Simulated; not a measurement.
**SiH4: single-point calculation**

System: SiH4.
Method: RKS PBE0-D4/def2-TZVPP.

The geometry comes from this level: PBE0-D4/def2-TZVP.

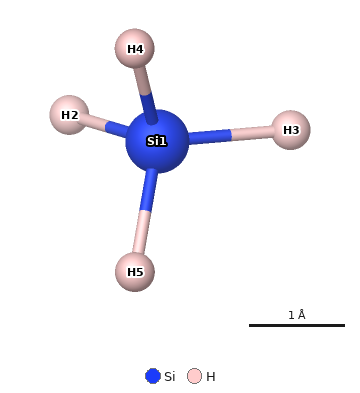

**Figure 1.** The input geometry (ball-and-stick view, seen at a tilt; atoms are numbered from 1 in the order of the input). Bond lengths as drawn: H–Si 1.48 Å.

## The input
```yaml
crystal:
  periodic: [false, false, false]
  atoms:
    - {symbol: Si, position_ang: [2.104698, -0.226851, 0.372915]}
    - {symbol: H, position_ang: [1.002655, 0.035781, -0.586731]}
    - {symbol: H, position_ang: [3.397874, -0.261039, -0.355737]}
    - {symbol: H, position_ang: [2.139876, 0.851171, 1.393186]}
    - {symbol: H, position_ang: [1.878357, -1.533312, 1.040937]}
basis:
  gaussian: {orbitals: def2-TZVPP}
hamiltonian: {xc: pbe0, dispersion: d4}
output: {orbitals: {seedname: orbitals}}
```

Run on 8 threads of Arm Neoverse V1, 23 GiB of memory available, shared host.

Launched with:
```bash
dft run in.yaml --threads 8 --pin off --events-out ev --progress --plain --max-ram 19148MiB
```

## The program's output
```
Functional definition: PBE0
  name "PBE0"
  cite "Adamo & Barone, J. Chem. Phys. 110, 6158 (1999) doi:10.1063/1.478522"
  cite "Perdew, Burke & Ernzerhof, Phys. Rev. Lett. 77, 3865 (1996) doi:10.1103/PhysRevLett.77.3865"
  parent pbe
  parameter a = 0.25
  parameter kappa = 0.804
  parameter beta = 0.06672455060314922
  exchange = (1 - a)*pbe_x(kappa = kappa, mu = beta*pi^2/3) + a*exact_x
  correlation = pbe_c(beta = beta)
527 factors; their error is unknown
mean field evaluation 1: about -7938.8156 eV, gradient 8.8e0 eV
mean field evaluation 2: about -7939.0391 eV, gradient 3.9e0 eV
mean field evaluation 4: about -7939.0856 eV, gradient 8.4e-2 eV
mean field evaluation 8: about -7939.1019 eV, gradient 3.8e-5 eV
mean field -7939.10185214 eV, -291.7566117497 hartree, gradient 5.6e-5 eV, S^2 0.000000; 0 other end points of the search recorded, 0 dependent functions left out
reference -7939.10187804 eV, -291.7566127013 hartree; 9, 9 occupied and 89, 89 virtual orbitals, 527 factors
Total energy: -7939.13645941 eV, -291.7578835435 hartree
```

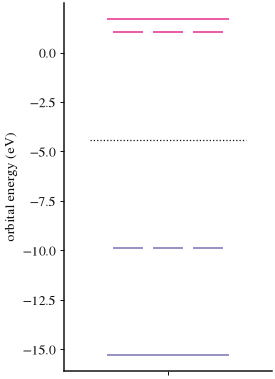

**Figure 2.** Orbital energies near the frontier; the dotted line parts filled from empty levels, and levels within 0.02 eV of each other stand side by side. Highest filled −9.86 eV, lowest empty 1.06 eV, 10.92 eV apart.

## Summary

| quantity | value |
| --- | --- |
| outcome | converged |
| total energy | −7939.1365 eV |
| mean-field energy | −7939.1019 eV |
| dispersion energy | −0.0346 eV |
| SCF solution under orbital rotations | stable |
| HOMO | −9.86 eV |
| LUMO | 1.06 eV |
| peak memory | 0.53 GiB |

The PBE0-D4/def2-TZVPP run behind this (5 atoms in its input) took 0.25 s on 8 threads of Arm Neoverse V1. The machine was shared, so the time is rough. The program was a development build.
